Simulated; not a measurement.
# SiGe: infrared lines

SiGe in the hexagonal space group P6₃mc; a = 3.900 Å and c = 6.444 Å. The modes were computed with PBEsol by linear response on a 2 × 2 × 2 mesh of wavevectors, at the computed lattice constants. Each line is drawn with a width of 8 cm⁻¹, chosen for the plot; the lines are those of transverse modes, and the longitudinal ones of polar modes lie higher.

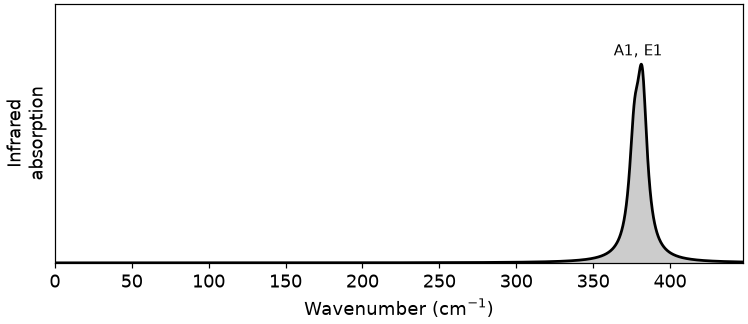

## Exercises

1. At which wavenumber is the strongest infrared line?
2. How many lines does the infrared spectrum show, counting those above 3 % of the strongest?

## Answers

1. 381.9 cm⁻¹.
2. Two, although there are 9 optical modes at the zone centre.

The run says nothing on whether this crystal structure is the stable one.

Measured cost: 5.7 min on 4 threads of Arm Neoverse V2, shared host (DFPT phonons, PBEsol, SiGe, 4 atoms, k-mesh 12×12×6, cutoff 420 eV, q-mesh 2×2×2).
